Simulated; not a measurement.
## HfS2: optical spectrum from first principles: ground state and bands

DFT, PBE, plane-wave PAW, default files, scalar-relativistic, ground state.

The self-consistent density comes first; it also tells whether there is a gap, which decides the occupations and the need for a Drude term.

Contents of input.yaml:

```yaml
crystal:
  lattice:
    - [3.63966418, 0.0, 0.0]
    - [-1.81983209, 3.1520416411, 0.0]
    - [0.0, 0.0, 6.05556247]
  atoms:
    - { symbol: Hf, position: [0.0, 0.0, 0.0] }
    - { symbol: S, position: [0.3333333333, 0.6666666667, 0.23604795] }
    - { symbol: S, position: [0.6666666667, 0.3333333333, 0.76395205] }
kpoints:
  mp_grid: { grid: [7, 7, 4] }
  band_path:
    path:
      - [[0.0, 0.0, 0.0], [0.5, 0.0, 0.0], [0.33333333, 0.33333333, 0.0], [0.0, 0.0, 0.0], [0.0, 0.0, 0.5], [0.5, 0.0, 0.5], [0.33333333, 0.33333333, 0.5], [0.0, 0.0, 0.5]]
      - [[0.5, 0.0, 0.5], [0.5, 0.0, 0.0]]
      - [[0.33333333, 0.33333333, 0.0], [0.33333333, 0.33333333, 0.5]]
    npoints: 6
scf:
  occupations: { method: fermi_dirac, width: 0.05 }
  n_extra_bands: 7
hamiltonian:
  xc: pbe
  pseudopotentials: { kind: paw }
output:
  forces: true
  stress: true
  populations: true
  write_bands: true
  write_density: true
  write_potential: true
  elf: true
  volumetric_format: npy
```

The run is started by

```sh
$ dft run input.yaml --threads 4 --pin off --max-ram 8192MiB --backend cpu --events-out ev --progress --plain --runs-dir out
```

**Question.** What does this run give for the electronic bands?

The 38 valence electrons fill 19 bands exactly, which allows a gap.

This step gave:

* volume: 69.47 Å³
* gap on the path: 1.182 eV
* least direct gap on the path: 1.979 eV

The electronic bands at the labelled points (eV, zero at the Fermi level; v1 is the highest filled band, c1 the lowest empty one):

| point | v4 | v3 | v2 | v1 | c1 | c2 | c3 | c4 |
| --- | --- | --- | --- | --- | --- | --- | --- | --- |
| Γ | -3.37 | -0.66 | -0.64 | -0.64 | 1.42 | 1.42 | 2.10 | 4.91 |
| M | -3.05 | -3.00 | -2.35 | -1.84 | 0.72 | 3.46 | 3.46 | 5.76 |
| K | -4.06 | -2.63 | -2.63 | -2.23 | 2.02 | 3.14 | 3.14 | 5.12 |
| Γ | -3.37 | -0.66 | -0.64 | -0.64 | 1.42 | 1.42 | 2.10 | 4.91 |
| A | -3.34 | -2.19 | -0.73 | -0.73 | 1.39 | 1.39 | 2.35 | 5.29 |
| L | -3.16 | -2.88 | -1.67 | -1.51 | 0.58 | 3.45 | 3.50 | 5.25 |
| H | -4.21 | -2.63 | -2.37 | -2.37 | 2.18 | 2.85 | 2.85 | 5.62 |
| A | -3.34 | -2.19 | -0.73 | -0.73 | 1.39 | 1.39 | 2.35 | 5.29 |
| jump to L | -3.16 | -2.88 | -1.67 | -1.51 | 0.58 | 3.45 | 3.50 | 5.25 |
| M | -3.05 | -3.00 | -2.35 | -1.84 | 0.72 | 3.46 | 3.46 | 5.76 |
| jump to K | -4.06 | -2.63 | -2.63 | -2.23 | 2.02 | 3.14 | 3.14 | 5.12 |
| H | -4.21 | -2.63 | -2.37 | -2.37 | 2.18 | 2.85 | 2.85 | 5.62 |

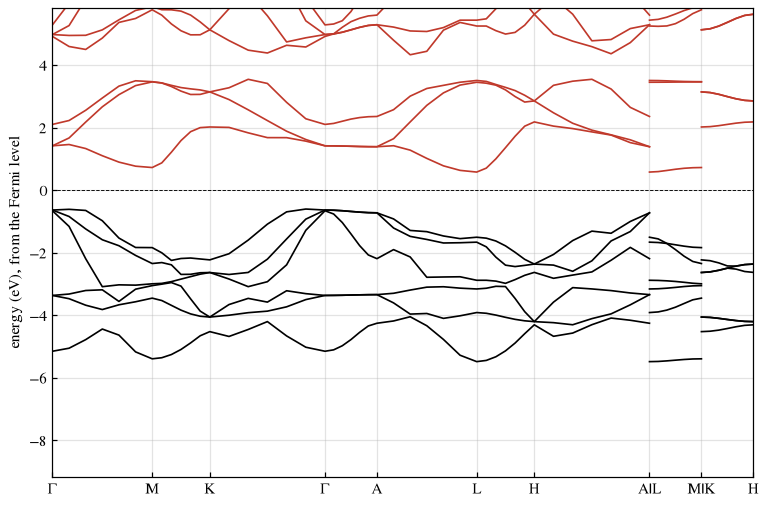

Electronic bands along the path; lines of filled and empty bands in two colours.

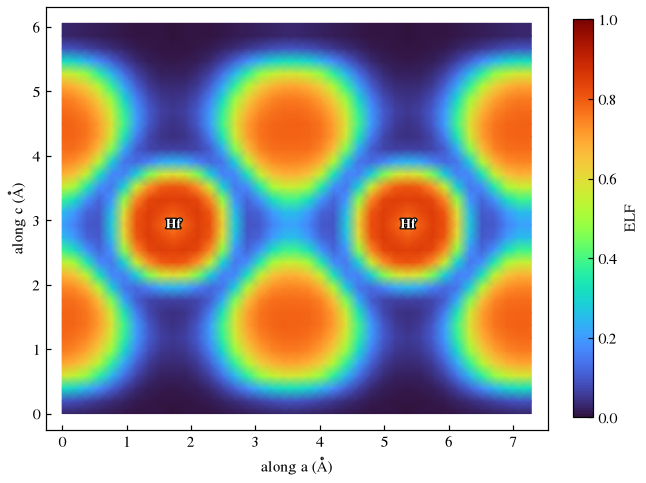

ELF in the ac plane at fractional y = 0.000, with atoms of Hf within 0.2 Å of it. It is the smooth field of the valence electrons, not physical close to the nuclei. The map starts off the cell's origin, so that atoms lie inside it.

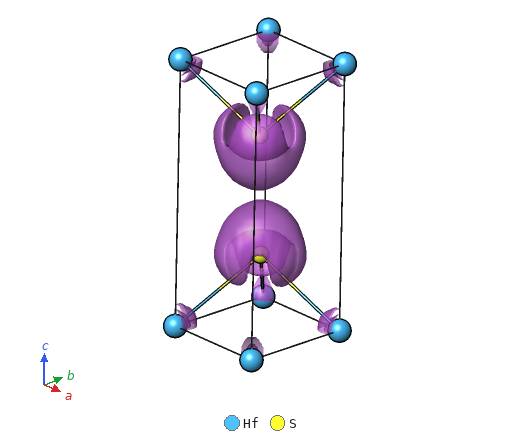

Surface of ELF = 0.84. Bonds to atoms that aren't drawn are left out.

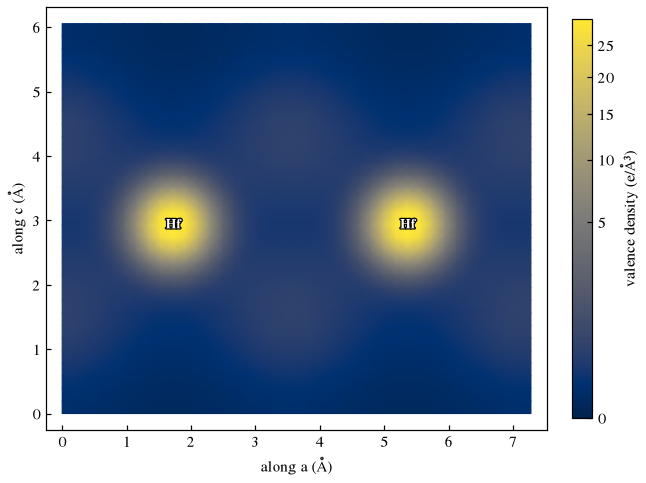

Valence density in the ac plane at fractional y = 0.000, with atoms of Hf within 0.2 Å of it. The colour scale is stretched toward low values.

Measured cost of this study's runs, whether or not they are used above (PBE, HfS2, 3 atoms, k-mesh 7×7×4, cutoff 420 eV), all on 4 threads of AMD EPYC 9R45 (Zen 5), shared host:

| run | dense mesh | wall time |
| --- | --- | --- |
| SCF and bands | – | 0.57 s |
| SCF and optical response | 12×12×5 | 25 s |
| dielectric response | – | 22 s |

[Logs are printed without paths, hosts, clocks, repeated set-up lines and the standing remarks that a program may print on its own settings, such as how far it seeks lower states.]

[Hosts, paths, dates, database ids (printed as entryN), source tags and the programs' standing remarks are cut or masked in the printed files.]
